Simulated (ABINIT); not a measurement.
## PbI2 (P-3m1): how ε∞ follows the gap

The empty bands of PbI2 (P-3m1) are shifted up rigidly by Δ, and ε∞ along x is computed for each shift. x, y and z are the Cartesian axes of the input cell.

Cell: a, b, c = 4.555, 4.555, 6.977 Å (primitive vectors), 3 atoms.

Method: ABINIT 10.8.3, PBE, independent particles, k-mesh 9×9×5, Lorentzian half width 0.04 eV.

Launch of the response step: `optic optic.abi`. The series took 6.1 min in all, its band step included, on 4 threads of Intel(R) Xeon(R) Processor @ 2.70GHz (shared host).

```tsv
Δ (eV)	ε∞ along x
0.00	7.310
0.40	?
0.80	6.376
1.20	6.013
1.60	5.699
2.00	5.424
```

With one effective transition at E₀ and fixed dipole strength, ε∞ − 1 = A/(E₀ + Δ), so 1/(ε∞ − 1) is linear in Δ.

Working, on the rows shown:

| x = Δ (eV) | y = 1/(ε∞ − 1) |
| --- | --- |
| 0 | 0.158479 |
| 0.8 | 0.186012 |
| 1.2 | 0.199481 |
| 1.6 | 0.212811 |
| 2 | 0.22604 |

Means: x̄ = 1.12, ȳ = 0.19656. Σ(x − x̄)(y − ȳ) = 0.08, Σ(x − x̄)² = 2.368. Slope = 0.08 / 2.368 = 0.03379; intercept = ȳ − slope · x̄ = 0.15873. Turned back into ε∞ along x, the line misses the rows shown by at most 0.0098.

Q: Predict the last column of the withheld row from the fit.

A: At x = 0.4 the line gives y = 0.17224, that is 6.806. The run gave 6.802, so the interpolation is off by 0.0039, 0.2 % of the range in the table.

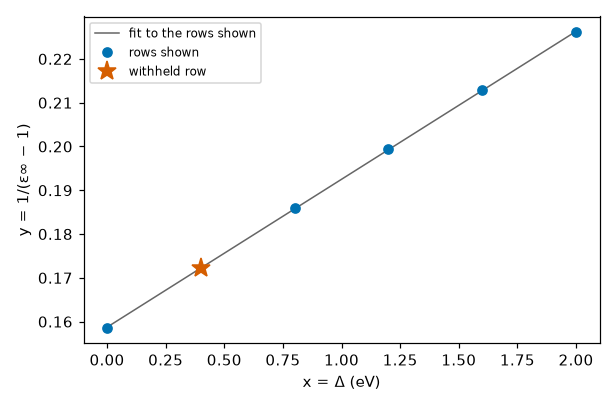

Refitted with all rows, the slope is 0.03376 and the intercept 0.15877. These give E₀ = intercept/slope = 4.7 eV, far above the least direct gap of 2.29 eV: most of the screening comes from transitions well over the edge. Over the first step ε∞ falls by 17 % per eV. Excitons are left out and so are local fields. The values come from a sum over the points of one k-mesh and carry its error, which grows as the direct gap shrinks. Spin-orbit coupling is left out.

[Logs are printed without paths, hosts, clocks, repeated set-up lines and the standing remarks that a program may print on its own settings, such as how far it seeks lower states.]
